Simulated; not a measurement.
## Single-point calculation, with input and output: BaMn₂As₂

The run: single-point calculation of BaMn₂As₂ (I4/mmm, 5 atoms in the cell). Method and program: DFT PBE, scalar-relativistic, plane waves, PAW, spin-polarised.

The structure derives from a Materials Project entry. Figures and captions count atoms from 1; the log counts them from 0 in places.

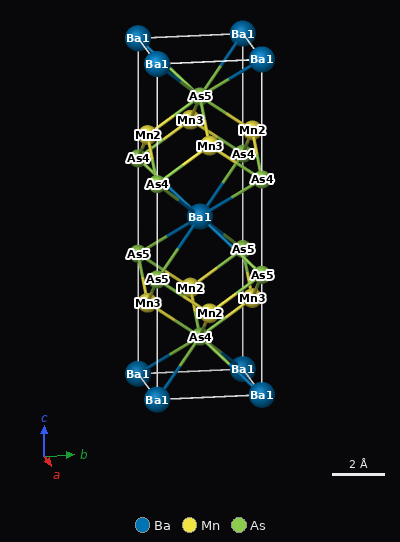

The structure (ball-and-stick view of the cell 2 times as large as that of the calculation, set on its symmetry axes, seen slightly off an axis; atoms are numbered from 1 in the order of the input).

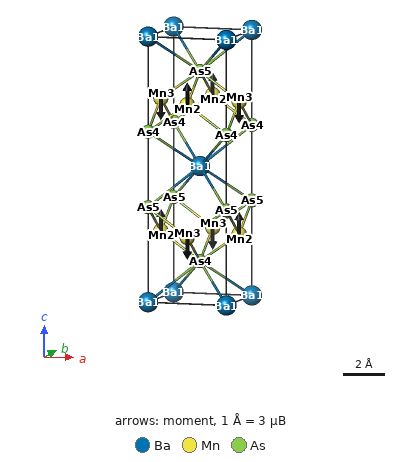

Magnetic moments of the sites as black arrows (ball-and-stick view of the cell 2 times as large as that of the calculation, set on its symmetry axes, seen slightly off an axis; atoms are numbered from 1 in the order of the input); small moments hardly show. The run is collinear, so the axis drawn is arbitrary. Site moments: Mn3 (−3.37 μB); Mn2 (3.37 μB). They are counted near the atoms and needn't add up to the moment of the cell.

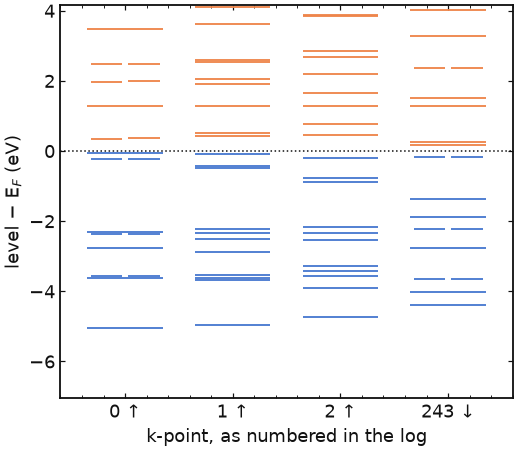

Kohn–Sham levels near the Fermi level (dotted) at the few k-points that the log prints; levels within 0.02 eV of each other stand side by side. Among these points the highest filled and lowest empty levels are 0.22 eV apart; the gap on the full mesh, 0.11 eV, has an edge at a point that isn't printed.

The input that produced these results follows, with the program's output.

**Input**
```yaml
crystal:
  lattice:
    - [-2.0489232465, 2.0489232465, 6.6619499858]
    - [2.0489232465, -2.0489232465, 6.6619499858]
    - [2.0489232465, 2.0489232465, -6.6619499858]
  atoms:
    - { symbol: Ba, position: [0.0, 0.0, 0.0] }
    - { symbol: Mn, position: [0.75, 0.25, 0.5], spin: 3.71 }
    - { symbol: Mn, position: [0.25, 0.75, 0.5], spin: -3.71 }
    - { symbol: As, position: [0.64210098, 0.64210098, 0.0] }
    - { symbol: As, position: [0.35789902, 0.35789902, 0.0] }
basis:
  ecutwfc: 420
  ecutrho_ratio: 4
kpoints:
  mp_grid: { grid: [14, 14, 14] }
hamiltonian:
  xc: pbe
scf:
  occupations: { method: gaussian, width: 0.05 }
  lower_state_search: "off"
output:
  forces: true
  stress: true
  eigenvalues: true
  populations: true
  eigenstates:
    kpoints:
      - [-0.020833, 0.020833, 0.0]
      - [-0.027354925, 0.027354925, 0.006521925]
      - [-0.014311075, 0.014311075, -0.006521925]
      - [-0.014311075, 0.014311075, 0.006521925]
      - [-0.027354925, 0.027354925, -0.006521925]
      - [0.000372645, 0.042038645, -0.021205645]
      - [-0.042038645, -0.000372645, 0.021205645]
      - [-0.020833, 0.020833, 0.009223395]
      - [-0.020833, 0.020833, -0.009223395]
      - [-0.010450042, 0.040439353, -0.010382958]
      - [-0.031215958, 0.001226647, 0.010382958]
      - [-0.001226647, 0.031215958, -0.010382958]
      - [-0.040439353, 0.010450042, 0.010382958]
      - [-0.008589915, 0.033076085, -0.004712214]
      - [-0.033076085, 0.008589915, 0.004712214]
      - [0.265625, 0.265625, -0.265625]
      - [0.259103075, 0.272146925, -0.259103075]
      - [0.272146925, 0.259103075, -0.272146925]
      - [0.272146925, 0.259103075, -0.259103075]
      - [0.259103075, 0.272146925, -0.272146925]
      - [0.286830645, 0.286830645, -0.286830645]
      - [0.244419355, 0.244419355, -0.244419355]
      - [0.265625, 0.265625, -0.256401605]
      - [0.265625, 0.265625, -0.274848395]
      - [0.276007958, 0.285231353, -0.276007958]
      - [0.255242042, 0.246018647, -0.255242042]
      - [0.285231353, 0.276007958, -0.276007958]
      - [0.246018647, 0.255242042, -0.255242042]
      - [0.277868085, 0.277868085, -0.270337214]
      - [0.253381915, 0.253381915, -0.260912786]
    e_range: [-1.603305, 1.603305]
magnetization:
  spin_polarized: true
checkpoint:
  read: start.run
  write: ck
  compress: false
  write_wavefunctions: false
  write_every: 100000
```

Command:
```bash
dft run input.yaml --threads 4 --pin off --max-ram 10240MiB --backend cpu --events-out ev --progress --plain --runs-dir out
```

**Log**
```
basis.fft_grid_basis auto: the FFT boxes are laid along the combinations [[1, 0, 1], [0, 1, 1], [0, 0, 1]] of the cell's own vectors, 4.098, 4.098 and 7.265 Å long. The dense box has 30×30×50 points. Along the cell's own vectors, as sized, it would have 50×50×50, 2.78 times as many. Of the 8 symmetry operations that the crystal satisfies within crystal.symmetry.tolerance (time reversal apart; of a slab, those that keep its plane) the dense box along the cell's own vectors carries 8, and the one as laid loses 6 of those. basis.fft_grid_basis: typed keeps the cell's own vectors: state it where this run's energies or levels are differenced outside the engine with another run's, or held beside a run that keeps those vectors.
Engine: dft, aarch64-unknown-linux-gnu
Pseudopotentials: kind: paw
Pseudopotential: Ba, paw, valence charge 10, recommended cutoff 420 eV (normal), Ba.paw
Pseudopotential: Mn, paw, valence charge 15, recommended cutoff 420 eV (normal), Mn.paw
Pseudopotential: As, paw, valence charge 15, recommended cutoff 420 eV (normal), As.paw
Functional definition: PBE
  parameter kappa = 0.804
  parameter beta = 0.06672455060314922
  exchange = pbe_x(kappa = kappa, mu = beta*pi^2/3)
  correlation = pbe_c(beta = beta)
Crystal: 5 atoms, lattice volume = 111.870 Å³
Basis set: ecut = 420 eV, 2195 PW (Γ), FFT grids on a1+a3, a2+a3, a3, exchange–correlation on 60×60×100 points (8 copies of the dense FFT grid, shifted against one another)
Bands: 47, of which v1, the nominal top of the filled ones, is band 35 counted from 1 (34 counted from 0)
Symmetry: 8 space group operations
Space group: I-4m2 (ITA 119), of the structure as read, at distance tolerance 4.8e-5 Å
Magnetic group: BNS 139.538 (UNI 1198), of the structure as read, at distance tolerance 4.8e-5 Å
k-points: 244 of 2744 (time reversal used)
Non-local potential: Ba, projectors of the file, l = 0: 3, l = 1: 2, l = 2: 2, l = 3: 2
Non-local potential: Mn, projectors of the file, l = 0: 3, l = 1: 2, l = 2: 3, l = 3: 1
Non-local potential: As, projectors of the file, l = 0: 2, l = 1: 2, l = 2: 3, l = 3: 1
PAW form: soft (Blöchl's): semilocal exchange-correlation on the pseudo side does not see the compensation charge
PAW one-centre angular grid: Ba, 194 points (default); XC on 64 Gauss nodes
PAW one-centre angular grid: Mn, 590 points (default); XC on 64 Gauss nodes
PAW one-centre angular grid: As, 590 points (default); XC on 64 Gauss nodes
Initial density: read from a saved state, or passed on in memory by an earlier SCF of this step, an earlier step, the calling program or the single point that the run made first
Starting moments: Σ|m| = 7.42 μB on 2 of 5 sites; this step starts from the density that it was given
Initial wavefunctions: pseudopotential atomic-orbital guess
Functional: x = pbe(κ = 0.804, μ = 0.2195149727645171), c = pbe(β = 0.06672455060314922)
iter 1 solved again at ethr=1.06e-5 eV; its pass at ethr=3.10e-3 eV (dr2=7.43e-3 eV) is discarded
SCF iter   1: F=—  HF=-23462.847551 eV  |F-HF|=—  |Δ(HF+E_count)|=         —  Δρ=6.68e-7 (↑6.35e-7 ↓6.68e-7)  dr2=3.65e-9  dr2_m=3.02e-11  M=-0.000 μB ∫|m|=7.653 μB  β_m=0.30  ethr=1.06e-5  ⟨swp⟩=2.9  Hψ=155988  notcnv=0
eigensolver tolerance schedule: the retry pair's looser diagonalisation over-reported the residual by 2037471.07 of it (diagonalisation noise at an unbounded share of the residual, at the tolerance the schedule requests for it); recorded, not acted on — ethr = c·dr2/N_el stays at c = 1.0e-1
preconditioner: auto → Resta (q_TF=auto, 2.523 Å⁻¹)  ε∞=6.3  [insulator: Δε(μ)=0.106 eV  Ē_g=8.656 eV  σ=0.050 eV  W_gap=0.86  n_scr=32 (ndim 8)  ℏωp=19.9 eV  f_vac=0.000  D(μ)=0.02/eV (n_scr^D=0)  ε∞_Penn≈6.3]
spin=Collinear: Resta preconditioning applied to the charge; magnetization (m = ρ↑ − ρ↓) channel mixes plain (no charge-response kernel on spin).
SCF iter   2: F=—  HF=-23462.847552 eV  |F-HF|=—  |Δ(HF+E_count)|=   1.88e-7  Δρ=3.63e-7 (↑3.58e-7 ↓3.63e-7)  dr2=1.12e-9  dr2_m=3.85e-12  M=0.000 μB ∫|m|=7.653 μB  β_m=0.25  ethr=5.21e-12  ⟨swp⟩=10.9  Hψ=113713  notcnv=0
SCF iter   3: F=-23462.847552 eV  HF=-23462.847552 eV  |F-HF|=3.35e-10  |Δ(HF+E_count)|=  1.49e-10  Δρ=2.25e-7 (↑2.19e-7 ↓2.25e-7)  dr2=4.01e-10  dr2_m=1.07e-12  M=0.000 μB ∫|m|=7.653 μB  ethr=1.60e-12  ⟨swp⟩=1.0  Hψ=47842  notcnv=0
SCF 1 converged in 3 iterations: F = -23462.847552 eV  dr2 = 4.01e-10
  greatest PAW one-centre occupation: 1.002 electrons in one spin orbital (limit 2), on the Mn atom at site 1 (counted from 0), in its partial waves of l = 1
NSCF: frozen V_eff on 30 k-points
SCF converged after 3 iterations
Magnetization: 0.0000 μB (35.0000 up, 35.0000 down)
Absolute magnetization: 7.6581 μB (∫|ρ↑−ρ↓|, with the PAW one-centre terms)
Spin contamination: 3.7040 ħ² per cell (⟨S²⟩ above its minimum at these occupations)
Per-site moments (μB) at R_I (Å): [(8.428799838148851e-9, 1.4278046469454726), (3.3700437613979317, 1.0324771189170943), (-3.3700437697426797, 1.0324771189170943), (-1.393168235768443e-8, 1.0324771189170943), (-1.3931682076624837e-8, 1.0324771189170943)]
Free energy (F): -23462.847552 eV
Harris-Foulkes:  -23462.847552 eV  (|F-HF|=3.35e-10)
Internal energy: -23462.847522 eV  (E = F + TS)
E sigma→0 (E₀):  -23462.847537 eV
Entropy (-TS):   -0.000030 eV (-0.006 meV/atom)
Fermi energy:    11.489760 eV
--- Per-component energies (eV) ---
  E_band       = -1032.727850
  E_kinetic    = 982.357618
  E_local      = -10079.529348  (includes V_loc(G=0)·N_el)
  E_nonlocal   = -790.182050
  E_hartree    = 4810.151000
  E_xc         = -553.435931
  E_vxc        = -584.651469  (∫ρ·V_xc dr)
  E_paw        = -11504.130836  (= ΣΔE_a)
  E_vpaw       = -181.024739  (= ΣTr[D̂ρ^β])
  E_aug_tail   = -0.000001  (compensation charges beyond the density's cutoff)
  E_ewald      = -6328.077974
  E_smearing   = -0.000030  (= −TS)
  E_closure    = 0.000000  (closes the sum)
  Σ components = -23462.847552   (vs F -23462.847552, Δ=0.00e0)
--- Forces (eV/Å), atoms counted from 1 ---
  atom   1  Ba     0.00000000     0.00000000    -0.00000000
  atom   2  Mn     0.00000000     0.00000000    -0.00000000
  atom   3  Mn    -0.00000000     0.00000000     0.00000000
  atom   4  As     0.00000000     0.00000000    -0.00075702
  atom   5  As    -0.00000000     0.00000000     0.00075702
  max |Σ_I F_I| component: 1.08e-19 eV/Å
--- Stress (GPa, compression-positive) ---
        0.036503       0.000000      -0.000000
        0.000000       0.036503       0.000000
       -0.000000       0.000000       0.029331
  P = ⅓ Tr σ = 0.0341 GPa (0.341 kbar)
--- Band table (eV; the first three rows and the last of 488) ---
  k-point 0 ↑: bands = ["-69.6081", "-65.8939", "-38.4291", "-38.3275", "-38.3275", "-34.7273", "-34.7138", "-34.7138", "-23.6767", "-23.6762", "-23.6762", "-23.6753", "-23.6656", "-23.6656", "-23.6645", "-23.6639", "-23.6573", "-23.6561", "-16.7887", "-2.2108", "-1.8176", "-1.8176", "-0.3331", "1.1360", "6.4277", "7.8669", "7.9198", "7.9198", "8.7126", "9.1335", "9.1335", "9.1826", "11.2647", "11.2647", "11.4381", "11.8373", "11.8547", "12.7683", "13.4665", "13.4714", "13.9725", "13.9725", "14.9706", "15.8002", "16.0674", "16.1809", "16.2293"]
  k-point 1 ↑: bands = ["-69.6081", "-65.8939", "-38.4291", "-38.3275", "-38.3274", "-34.7273", "-34.7140", "-34.7138", "-23.6766", "-23.6762", "-23.6762", "-23.6752", "-23.6657", "-23.6656", "-23.6645", "-23.6640", "-23.6572", "-23.6560", "-16.7844", "-2.1894", "-1.8824", "-1.8438", "-0.2347", "1.1126", "6.5252", "7.8205", "7.8772", "7.9600", "8.6157", "8.9847", "9.1451", "9.2667", "11.0135", "11.0641", "11.4111", "11.9186", "12.0108", "12.7623", "13.3971", "13.5392", "14.0406", "14.0813", "15.1039", "15.5911", "16.0110", "16.1141", "16.3106"]
  k-point 2 ↑: bands = ["-69.6081", "-65.8939", "-38.4291", "-38.3277", "-38.3274", "-34.7272", "-34.7144", "-34.7140", "-23.6766", "-23.6762", "-23.6762", "-23.6752", "-23.6659", "-23.6656", "-23.6645", "-23.6641", "-23.6571", "-23.6560", "-16.7725", "-2.1313", "-2.0240", "-1.9161", "0.0035", "1.0559", "6.7558", "7.5882", "7.9259", "8.0585", "8.2121", "8.9489", "9.1457", "9.3077", "10.6042", "10.7266", "11.3026", "11.9545", "12.2557", "12.7666", "13.1340", "13.6707", "14.1626", "14.3306", "15.3392", "15.3640", "15.9486", "16.5389", "16.6859"]
  k-point 243 ↓: bands = ["-69.6081", "-65.8939", "-38.4291", "-38.3275", "-38.3275", "-34.7273", "-34.7138", "-34.7138", "-23.6766", "-23.6762", "-23.6762", "-23.6754", "-23.6656", "-23.6656", "-23.6644", "-23.6640", "-23.6571", "-23.6562", "-16.7885", "-2.3198", "-1.8173", "-1.8173", "0.2831", "0.5548", "7.0970", "7.4569", "7.8371", "7.8371", "8.7134", "9.2613", "9.2613", "9.6163", "10.1226", "11.3105", "11.3105", "11.6596", "11.7422", "12.7706", "13.0037", "13.8538", "13.8538", "14.7811", "15.5101", "15.7098", "16.1380", "16.4452", "16.7391"]
--- Löwdin populations: 5 sites ---
  site symbol       q [e]    m [muB]
     0     Ba      8.3769     0.0000
     1     Mn     14.3267     3.6623
     2     Mn     14.3267    -3.6623
     3     As     16.1112    -0.0000
     4     As     16.1112    -0.0000
  spilling = 0.010674 (of n_electrons = 70.000000)
```

**File populations.tsv**
```
# site	symbol	l	j	q_up	q_dn
# orbitals = lowdin
# n_electrons = 70.000000
# spilling = 0.010674
0	Ba	0_5S	-	0.981480	0.981480
0	Ba	0_6S	-	0.221399	0.221399
0	Ba	1_5P	-	2.985573	2.985573
1	Mn	0_3S	-	0.999272	0.999449
1	Mn	0_4S	-	0.309630	0.252805
1	Mn	1_3P	-	2.998658	2.997981
1	Mn	2_3D	-	4.686936	1.081990
2	Mn	0_3S	-	0.999449	0.999272
2	Mn	0_4S	-	0.252805	0.309630
2	Mn	1_3P	-	2.997981	2.998658
2	Mn	2_3D	-	1.081990	4.686936
3	As	0_4S	-	0.873270	0.873270
3	As	1_4P	-	2.183002	2.183002
3	As	2_3D	-	4.999350	4.999350
4	As	0_4S	-	0.873270	0.873270
4	As	1_4P	-	2.183002	2.183002
4	As	2_3D	-	4.999350	4.999350
```

**Results in brief**

```csv
quantity,value
outcome,converged
space group (tolerance 0.01 Å),I4/mmm (139)
electrons treated,70
free energy,−23462.8476 eV
Fermi energy,11.490 eV
gap on the k-point mesh,0.11 eV
net moment of the cell,0.00 μB
integrated absolute moment,7.66 μB
pressure,0.03 GPa
largest force (length of the vector),0.001 eV/Å
hardware,"4 threads of Arm Neoverse V2, 24 GiB of memory available, shared host"
wall time,62 s (CPU time 4.1 min)
peak memory,1.8 GiB
```

**Notes**

Warnings of the run: the state was not tested for a lower one.
